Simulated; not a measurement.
# TlF seen along its three axes

TlF in the orthorhombic space group Pbcm, a = 6.074 Å, b = 5.545 Å and c = 5.028 Å. Cell and atoms were relaxed with PBEsol.

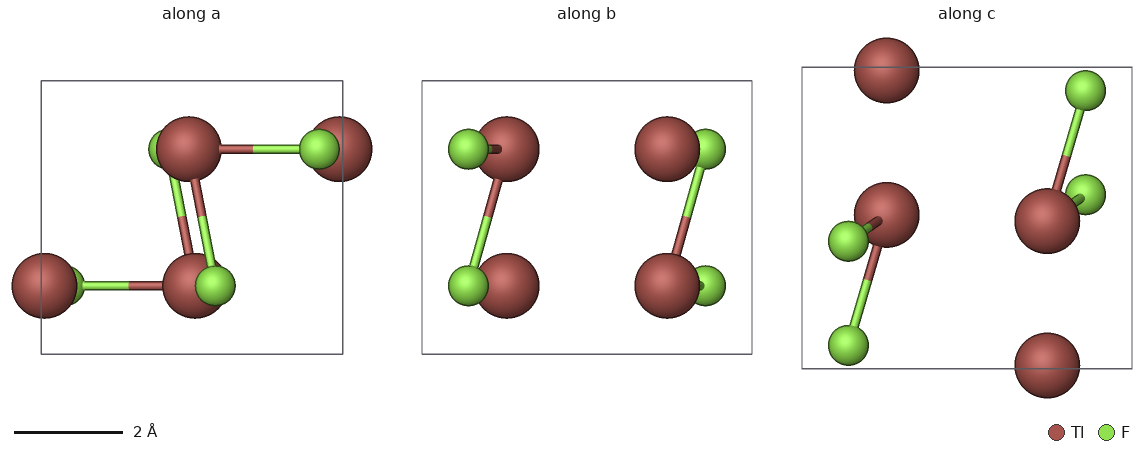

All three outlines are rectangles: b and c (5.55 by 5.03 Å) down a, a and c (6.07 by 5.03 Å) down b and a and b (6.07 by 5.55 Å) down c.

Whether TlF takes this structure at room conditions isn't tested here.

Run time: 80 s on 1 thread of Arm Neoverse V2, shared host (cell relaxation, PBEsol, TlF, 8 atoms, k-mesh 5×5×5, cutoff 420 eV).
